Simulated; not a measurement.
# LuP: crystal structure

LuP (space group Fm3̄m, No. 225); a = 5.447 Å. The picture shows the structure after relaxing cell and atoms with PBEsol.

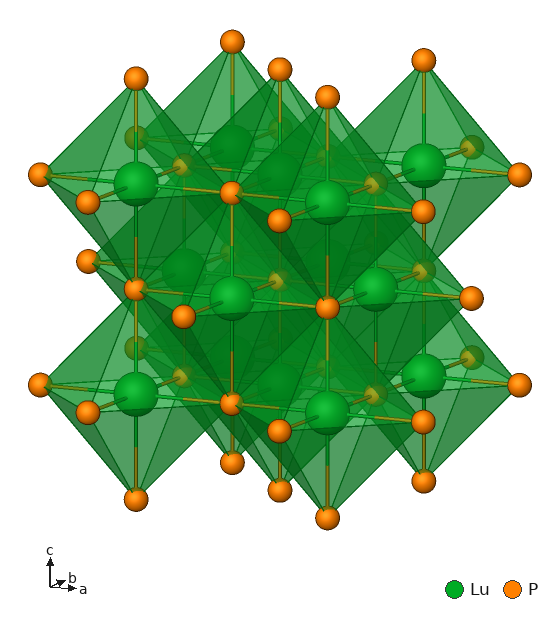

The Lu atoms sit inside the shaded polyhedra. Thin lines mark the conventional cell. Atoms beyond the cell are drawn where they complete the neighbours of those inside.

Each Lu has six P neighbours, 2.72 Å away, at the corners of a regular octahedron. The LuP₆ octahedra share edges and corners with one another. Each P is bound to six Lu. The bonds link all atoms into one three-dimensional net.

The conventional cell holds 4 formula units in 161.6 Å³, which makes a density of 8.46 g/cm³. The structure is taken as given: this run doesn't tell whether it is the form that the compound takes at room conditions.

The run (cell relaxation, PBEsol, LuP, 2 atoms, k-mesh 16×16×16, cutoff 420 eV) took 12 s on 4 threads of Intel Xeon at 2.70GHz, shared host.
